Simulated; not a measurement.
# Relaxation around La on the Ca site in CaLa₂S₄

La on the Ca site in CaLa₂S₄, a crystal with space group I4̄2d: charge state +1, in a supercell of 56 atoms. The atoms were relaxed with PBEsol.

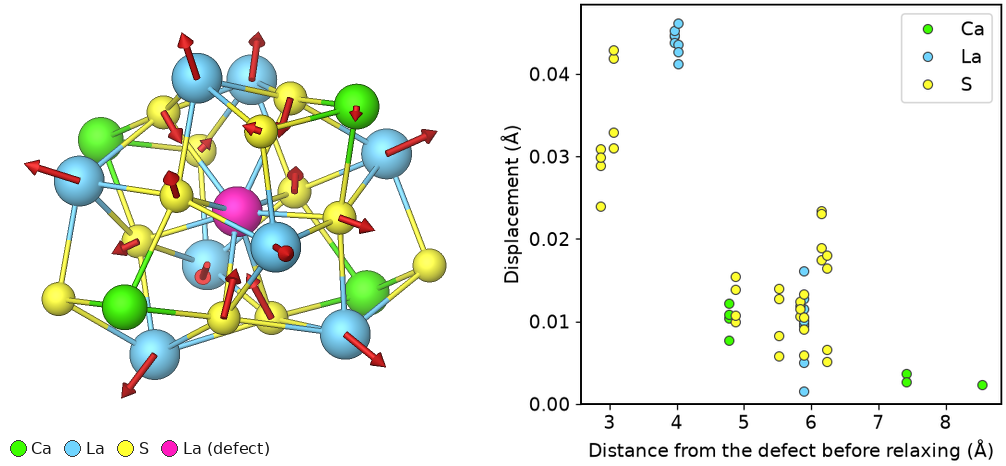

Left: the surroundings of the defect before relaxing, with arrows 32 times as long as the displacements. Right: how far each other atom moves.

The nearest neighbours of the La atom are eight S. Some of them move toward it and others away: S from 2.86–3.06 Å to 2.89–3.03 Å. The largest displacement of another atom is 0.05 Å; beyond 6.0 Å, half the shortest distance between a defect and its periodic image, no atom moves by more than 0.03 Å.

Run time: 87 s on 4 threads of Arm Neoverse V1, shared host (relaxation of atoms, PBEsol, Ca7La17S32, 56 atoms, charge +1, k-mesh 1×1×1, cutoff 420 eV).
